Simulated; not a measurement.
# Neighbours in CdO, shell by shell

Monteponite (CdO), cubic, space group Fm3̄m (No. 225); a = 4.727 Å. This is the relaxed structure, by PBE with D3(BJ) dispersion.

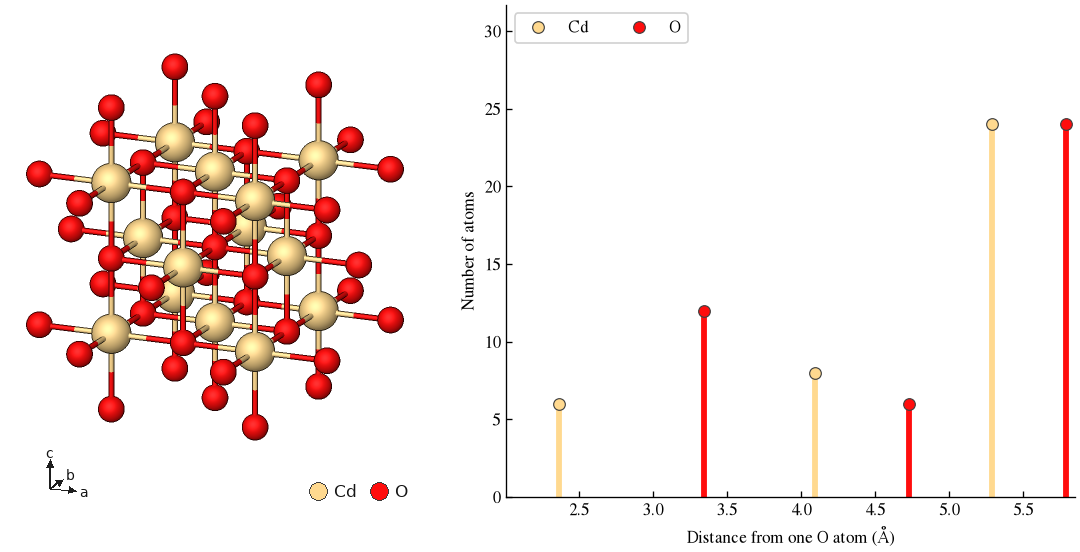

Counting outward from one O, the atoms come in shells: 6 Cd at 2.36 Å, 12 O at 3.34 Å, 8 Cd at 4.09 Å and 6 O at 4.73 Å. A pair distribution function has its peaks at these distances, each broadened by the atoms' motion. The nearest other O atoms lie 3.34 Å away, 1.41 times as far as the first shell.

| distance (Å) | element | atoms |
| --- | --- | --- |
| 2.363 | Cd | 6 |
| 3.342 | O | 12 |
| 4.094 | Cd | 8 |
| 4.727 | O | 6 |
| 5.285 | Cd | 24 |
| 5.789 | O | 24 |

Run time: 6.5 s on 4 threads of Arm Neoverse V1, shared host (cell relaxation, PBE+D3(BJ), CdO, 2 atoms, k-mesh 16×16×16, cutoff 420 eV).
